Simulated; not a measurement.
# The series with 40 electrons, Zr to Fm⁶⁰⁺

What does a rising nuclear charge do to the levels of a fixed set of electrons? The series is run ion by ion, each ion in its NIST ground configuration.

The numbers are computed with a radial shooting solver on a logarithmic mesh, Libxc functionals (Dirac Kohn-Sham, PBE, spin-unpolarised, spherical densities, finite nucleus; open shells fill j = l - 1/2 first), except any that are marked as measured or tabulated.

## Step 1: What is computed

* electrons: 40
* ions: Zr, Tc³⁺, Pd⁶⁺, In⁹⁺, Te¹²⁺, Cs¹⁵⁺, Ce¹⁸⁺, Pm²¹⁺, Gd²⁴⁺, Ho²⁷⁺, Yb³⁰⁺, Ta³³⁺, Os³⁶⁺, Au³⁹⁺, Pb⁴²⁺, At⁴⁵⁺, Ra⁴⁸⁺, Pa⁵¹⁺, Pu⁵⁴⁺, Bk⁵⁷⁺, Fm⁶⁰⁺
* configuration: NIST ground configuration of each

In the logs a row gives level, spin channel, occupation and eigenvalue; Etot, Ekin, Encl (electron-nucleus), Eh (Hartree) and Exc are energies, all in hartree; err is the last residual, it the number of iterations.

## Step 2: Zr, [Kr] 4d2 5s2

The run's settings:

```text
Z 40
configuration [Kr] 4d2 5s2
relativity Dirac
functional pbe,pbe
spin unpolarised
j_filling energy
nucleus finite rms 4.2694 fm
c 137.035999084
```

The program printed:

```text
1s1/2   1   2.0000        -654.75106646
2s1/2   1   2.0000         -90.70317830
2p1/2   1   2.0000         -83.02884062
2p3/2   1   4.0000         -79.87364315
3s1/2   1   2.0000         -14.86332713
3p1/2   1   2.0000         -12.00635385
3p3/2   1   4.0000         -11.50406698
3d3/2   1   4.0000          -6.46810818
3d5/2   1   6.0000          -6.37635698
4s1/2   1   2.0000          -1.99964047
4p1/2   1   2.0000          -1.23468770
4p3/2   1   4.0000          -1.16955501
4d3/2   1   2.0000          -0.13380225
4d5/2   1   0.0000          -0.12908560
5s1/2   1   2.0000          -0.16263341
Etot -3598.919799168327
Ekin 3719.1266314897503
Encl -8685.346716947593
Eh 1481.3823003793716
Exc -114.08201408985477
err 7.116015295058262e-09
it 14
```

The top filled level is 4d3/2, -3.641 eV.

From the orbitals of this run (lengths in bohr):

| level | occupation | energy (eV) | <r> | outermost maximum (interpolated) | 90 % within | nodes |
| --- | --- | --- | --- | --- | --- | --- |
| 3d3/2 | 4 | -176.01 | 0.4505 | 0.346 | 0.725 | 0 |
| 3d5/2 | 6 | -173.51 | 0.4540 | 0.349 | 0.730 | 0 |
| 4s1/2 | 2 | -54.413 | 1.213 | 1.08 | 1.77 | 3 |
| 4p1/2 | 2 | -33.598 | 1.348 | 1.16 | 2.01 | 2 |
| 4p3/2 | 4 | -31.825 | 1.379 | 1.19 | 2.05 | 2 |
| 5s1/2 | 2 | -4.425 | 3.733 | 3.16 | 5.55 | 4 |
| 4d3/2 | 2 | -3.641 | 2.286 | 1.59 | 3.80 | 1 |
| 4d5/2 | 0 | -3.513 | 2.315 | 1.60 | 3.86 | 1 |

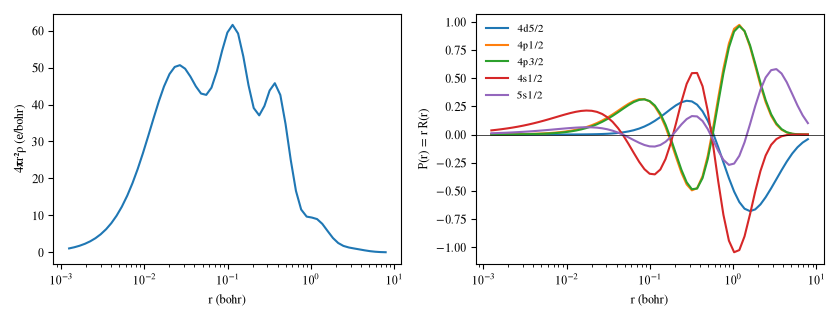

Left: shells in the radial density. Right: radial functions of the outer levels.

## Step 3: Tc³⁺, [Kr] 4d4

The run's settings:

```text
Z 43
configuration [Kr] 4d4
relativity Dirac
functional pbe,pbe
spin unpolarised
j_filling energy
nucleus finite rms 4.4112 fm
c 137.035999084
```

The program printed:

```text
1s1/2   1   2.0000        -767.63176914
2s1/2   1   2.0000        -110.46707813
2p1/2   1   2.0000        -101.95223647
2p3/2   1   4.0000         -97.60652940
3s1/2   1   2.0000         -20.17419152
3p1/2   1   2.0000         -16.90192721
3p3/2   1   4.0000         -16.17503490
3d3/2   1   4.0000         -10.38771864
3d5/2   1   6.0000         -10.24797093
4s1/2   1   2.0000          -3.80284231
4p1/2   1   2.0000          -2.84009774
4p3/2   1   4.0000          -2.72944135
4d3/2   1   4.0000          -1.29575171
4d5/2   1   0.0000          -1.28302511
Etot -4284.336576058079
Ekin 4450.413444356544
Encl -10308.390759244001
Eh 1701.2630470494987
Exc -127.62230822012047
err 1.6946309399567606e-09
it 14
```

4d3/2 is the highest filled level (-35.259 eV).

## Step 4: Pd⁶⁺, [Kr] 4d4

The run's settings:

```text
Z 46
configuration [Kr] 4d4
relativity Dirac
functional pbe,pbe
spin unpolarised
j_filling energy
nucleus finite rms 4.5318 fm
c 137.035999084
```

The program printed:

```text
1s1/2   1   2.0000        -891.25041772
2s1/2   1   2.0000        -133.28736003
2p1/2   1   2.0000        -123.90121031
2p3/2   1   4.0000        -118.04402574
3s1/2   1   2.0000         -27.03938813
3p1/2   1   2.0000         -23.33685682
3p3/2   1   4.0000         -22.31365581
3d3/2   1   4.0000         -15.76499707
3d5/2   1   6.0000         -15.56064328
4s1/2   1   2.0000          -6.62895135
4p1/2   1   2.0000          -5.44250000
4p3/2   1   4.0000          -5.26056082
4d3/2   1   4.0000          -3.38360169
4d5/2   1   0.0000          -3.35679047
Etot -5037.280443653097
Ekin 5262.181392786471
Encl -12064.533949821314
Eh 1905.8802578487105
Exc -140.8081444669644
err 8.125823752151487e-09
it 14
```

4d3/2 is the highest filled level (-92.072 eV).

## Step 5: In⁹⁺, [Kr] 4d4

The run's settings:

```text
Z 49
configuration [Kr] 4d4
relativity Dirac
functional pbe,pbe
spin unpolarised
j_filling energy
nucleus finite rms 4.6156 fm
c 137.035999084
```

The program printed:

```text
1s1/2   1   2.0000       -1025.53268554
2s1/2   1   2.0000        -158.89791649
2p1/2   1   2.0000        -148.61094171
2p3/2   1   4.0000        -140.86150611
3s1/2   1   2.0000         -35.13720281
3p1/2   1   2.0000         -30.99017018
3p3/2   1   4.0000         -29.58357042
3d3/2   1   4.0000         -22.26428153
3d5/2   1   6.0000         -21.97514447
4s1/2   1   2.0000         -10.15041727
4p1/2   1   2.0000          -8.73157131
4p3/2   1   4.0000          -8.45009441
4d3/2   1   4.0000          -6.13962168
4d5/2   1   0.0000          -6.09253833
Etot -5858.244831863504
Ekin 6157.398747354355
Encl -13969.606201725805
Eh 2107.9743568398817
Exc -154.01173433193628
err 5.243926368411507e-09
it 14
```

4d3/2 is the highest filled level (-167.07 eV).

## Step 6: Te¹²⁺, [Kr] 4d4

The run's settings:

```text
Z 52
configuration [Kr] 4d4
relativity Dirac
functional pbe,pbe
spin unpolarised
j_filling energy
nucleus finite rms 4.7423 fm
c 137.035999084
```

The program printed:

```text
1s1/2   1   2.0000       -1170.69581010
2s1/2   1   2.0000        -187.32601962
2p1/2   1   2.0000        -176.10812142
2p3/2   1   4.0000        -166.01872979
3s1/2   1   2.0000         -44.43785039
3p1/2   1   2.0000         -39.83246953
3p3/2   1   4.0000         -37.93809767
3d3/2   1   4.0000         -29.83985611
3d5/2   1   6.0000         -29.44187743
4s1/2   1   2.0000         -14.33083204
4p1/2   1   2.0000         -12.67329705
4p3/2   1   4.0000         -12.25818081
4d3/2   1   4.0000          -9.52017391
4d5/2   1   0.0000          -9.44516409
Etot -6748.190434417483
Ekin 7139.947793445164
Encl -16030.244170898693
Eh 2309.404557302681
Exc -167.2986142666349
err 4.3125547399976425e-09
it 14
```

The top filled level is 4d3/2, -259.06 eV.

## Step 7: Cs¹⁵⁺, [Kr] 4d4

The run's settings:

```text
Z 55
configuration [Kr] 4d4
relativity Dirac
functional pbe,pbe
spin unpolarised
j_filling energy
nucleus finite rms 4.8041 fm
c 137.035999084
```

The program printed:

```text
1s1/2   1   2.0000       -1327.01513072
2s1/2   1   2.0000        -218.63451709
2p1/2   1   2.0000        -206.45380203
2p3/2   1   4.0000        -193.50152204
3s1/2   1   2.0000         -54.94231688
3p1/2   1   2.0000         -49.86460339
3p3/2   1   4.0000         -47.35856967
3d3/2   1   4.0000         -38.47347974
3d5/2   1   6.0000         -37.93836745
4s1/2   1   2.0000         -19.16106128
4p1/2   1   2.0000         -17.25908270
4p3/2   1   4.0000         -16.66931552
4d3/2   1   4.0000         -13.50714219
4d5/2   1   0.0000         -13.39494787
Etot -7708.294220110314
Ekin 8214.416087437436
Encl -18253.06965191543
Eh 2511.0658145079005
Exc -180.70647014022097
err 3.2186745039324565e-09
it 14
```

Highest occupied level: 4d3/2 at -367.55 eV.

## Step 8: Ce¹⁸⁺, [Kr] 4d4

The run's settings:

```text
Z 58
configuration [Kr] 4d4
relativity Dirac
functional pbe,pbe
spin unpolarised
j_filling energy
nucleus finite rms 4.8771 fm
c 137.035999084
```

The program printed:

```text
1s1/2   1   2.0000       -1494.80109493
2s1/2   1   2.0000        -252.90520956
2p1/2   1   2.0000        -239.72822649
2p3/2   1   4.0000        -223.30560016
3s1/2   1   2.0000         -66.66492046
3p1/2   1   2.0000         -61.10057303
3p3/2   1   4.0000         -57.83695074
3d3/2   1   4.0000         -48.15718589
3d5/2   1   6.0000         -47.45204651
4s1/2   1   2.0000         -24.64197294
4p1/2   1   2.0000         -22.48978023
4p3/2   1   4.0000         -21.67643178
4d3/2   1   4.0000         -18.09169466
4d5/2   1   0.0000         -17.93130088
Etot -8739.895814626363
Ekin 9386.022149482102
Encl -20645.175140543673
Eh 2713.5210519485818
Exc -194.26387551337177
err 2.6269103525296694e-09
it 14
```

4d3/2 is the highest filled level (-492.30 eV).

## Step 9: Pm²¹⁺, [Kr] 4d4

The run's settings:

```text
Z 61
configuration [Kr] 4d4
relativity Dirac
functional pbe,pbe
spin unpolarised
j_filling energy
nucleus finite rms 4.962 fm
c 137.035999084
```

The program printed:

```text
1s1/2   1   2.0000       -1674.40544722
2s1/2   1   2.0000        -290.23598375
2p1/2   1   2.0000        -276.02722032
2p3/2   1   4.0000        -255.43175048
3s1/2   1   2.0000         -79.62846835
3p1/2   1   2.0000         -73.56260029
3p3/2   1   4.0000         -69.37057429
3d3/2   1   4.0000         -58.88815003
3d5/2   1   6.0000         -57.97510982
4s1/2   1   2.0000         -30.77976545
4p1/2   1   2.0000         -28.37132235
4p3/2   1   4.0000         -27.27646285
4d3/2   1   4.0000         -23.26949379
4d5/2   1   0.0000         -23.04796798
Etot -9844.513004821229
Ekin 10660.770991312867
Encl -23214.472976573004
Eh 2917.1853093619975
Exc -207.9963289230889
err 2.237236236203124e-09
it 14
```

The top filled level is 4d3/2, -633.20 eV.

## Step 10: Gd²⁴⁺, [Kr] 4d4

The run's settings:

```text
Z 64
configuration [Kr] 4d4
relativity Dirac
functional pbe,pbe
spin unpolarised
j_filling energy
nucleus finite rms 5.1569 fm
c 137.035999084
```

The program printed:

```text
1s1/2   1   2.0000       -1866.20982591
2s1/2   1   2.0000        -330.73844114
2p1/2   1   2.0000        -315.46167735
2p3/2   1   4.0000        -289.88395668
3s1/2   1   2.0000         -93.86203300
3p1/2   1   2.0000         -87.27933667
3p3/2   1   4.0000         -81.95998474
3d3/2   1   4.0000         -70.66660936
3d5/2   1   6.0000         -69.50242406
4s1/2   1   2.0000         -37.58412672
4p1/2   1   2.0000         -34.91310341
4p3/2   1   4.0000         -33.46860901
4d3/2   1   4.0000         -29.03876843
4d5/2   1   0.0000         -28.74109397
Etot -11023.817768301255
Ekin 12045.39438141642
Encl -25969.681540495665
Eh 3122.397535755447
Exc -221.92814497745462
err 1.5971206837450316e-09
it 14
```

Highest occupied level: 4d3/2 at -790.19 eV.

## Step 11: Ho²⁷⁺, [Kr] 4d4

The run's settings:

```text
Z 67
configuration [Kr] 4d4
relativity Dirac
functional pbe,pbe
spin unpolarised
j_filling energy
nucleus finite rms 5.2022 fm
c 137.035999084
```

The program printed:

```text
1s1/2   1   2.0000       -2070.68319293
2s1/2   1   2.0000        -374.54538927
2p1/2   1   2.0000        -358.15818649
2p3/2   1   4.0000        -326.66809141
3s1/2   1   2.0000        -109.40174633
3p1/2   1   2.0000        -102.28520649
3p3/2   1   4.0000         -95.60776882
3d3/2   1   4.0000         -83.49475230
3d5/2   1   6.0000         -82.03040862
4s1/2   1   2.0000         -45.06791756
4p1/2   1   2.0000         -42.12729908
4p3/2   1   4.0000         -40.25348960
4d3/2   1   4.0000         -35.39936187
4d5/2   1   0.0000         -35.00826691
Etot -12279.7818296677
Ekin 13548.164831360886
Encl -28921.326665535657
Eh 3329.4658875229616
Exc -236.08588301589015
err 1.4283723950964577e-09
it 14
```

Highest occupied level: 4d3/2 at -963.27 eV.

## Step 12: Yb³⁰⁺, [Kr] 4d4

The run's settings:

```text
Z 70
configuration [Kr] 4d4
relativity Dirac
functional pbe,pbe
spin unpolarised
j_filling energy
nucleus finite rms 5.3108 fm
c 137.035999084
```

The program printed:

```text
1s1/2   1   2.0000       -2288.29129932
2s1/2   1   2.0000        -421.79992642
2p1/2   1   2.0000        -404.26066958
2p3/2   1   4.0000        -365.79198284
3s1/2   1   2.0000        -126.28809419
3p1/2   1   2.0000        -118.62041828
3p3/2   1   4.0000        -110.31813790
3d3/2   1   4.0000         -97.37631512
3d5/2   1   6.0000         -95.55661560
4s1/2   1   2.0000         -53.24617388
4p1/2   1   2.0000         -50.02863509
4p3/2   1   4.0000         -47.63275781
4d3/2   1   4.0000         -42.35227500
4d5/2   1   0.0000         -41.84805415
Etot -13614.465610893074
Ekin 15177.86269864721
Encl -32080.50527741405
Eh 3538.672476804788
Exc -250.49550893102025
err 1.1715903499545154e-09
it 14
```

The top filled level is 4d3/2, -1152.5 eV.

## Step 13: Ta³³⁺, [Kr] 4d4

The run's settings:

```text
Z 73
configuration [Kr] 4d4
relativity Dirac
functional pbe,pbe
spin unpolarised
j_filling energy
nucleus finite rms 5.3507 fm
c 137.035999084
```

The program printed:

```text
1s1/2   1   2.0000       -2519.61012515
2s1/2   1   2.0000        -472.67134830
2p1/2   1   2.0000        -453.93234701
2p3/2   1   4.0000        -407.26440458
3s1/2   1   2.0000        -144.56917433
3p1/2   1   2.0000        -136.33120879
3p3/2   1   4.0000        -126.09639184
3d3/2   1   4.0000        -112.31608223
3d5/2   1   6.0000        -110.07922409
4s1/2   1   2.0000         -62.13690464
4p1/2   1   2.0000         -58.63434356
4p3/2   1   4.0000         -55.60879590
4d3/2   1   4.0000         -49.89933041
4d5/2   1   0.0000         -49.25966208
Etot -15030.305278005842
Ekin 16945.37704770368
Encl -35460.799195328276
Eh 3750.304205683995
Exc -265.18733606524347
err 1.0554142969582978e-09
it 14
```

The top filled level is 4d3/2, -1357.8 eV.

[end of part 1 of 2]

Time and hardware: 21 timed runs behind this needed 0.08 to 0.1 s of wall time each (median 0.09 s), on one thread (processor not recorded).
